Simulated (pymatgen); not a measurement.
# X-ray powder lines of MgCr₂O₄

MgCr₂O₄ is cubic, space group Fd3̄m (No. 227). What is shown is a simulation from the crystal structure: X-rays of 0.8266 Å, from 2° to 55°, kinematic theory, the atoms at rest. Lines under 0.5 % of the strongest are left out.

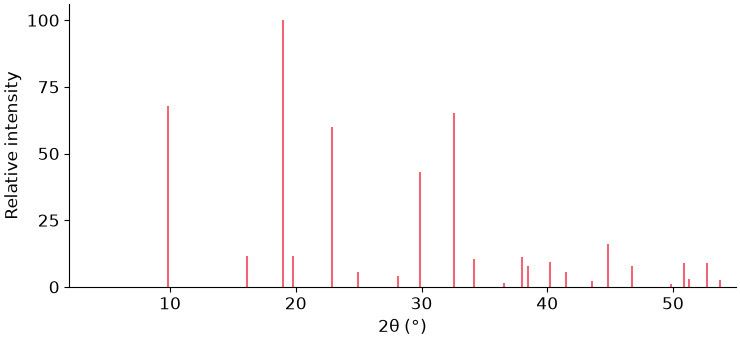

## Read from the plot

1. Which spacing of lattice planes gives the strongest line?
2. Where would the line at 22.90° stand with Mo Kα radiation (0.71073 Å)?
3. The line at 22.90° is (400). How long is the edge of the cubic cell?
4. How many lines reach a fifth of the strongest?

## Answers

1. d = λ / (2 sin θ) = 0.8266 / (2 × sin 9.475°) = 2.511 Å; the planes are (311).
2. The spacing stays at 2.082 Å, so sin θ = 0.71073 / (2 × 2.082) = 0.1707 and 2θ = 19.7°.
3. a = d√16 = 2.082 × 4.000 = 8.33 Å.
4. Five: at 9.9°, 18.9°, 22.9°, 29.9° and 32.6°.

Cost of the run (pymatgen, X-ray powder pattern, MgCr2O4): 1.2 s of wall time on 1 thread of AMD EPYC 9R45 (Zen 5), shared host.
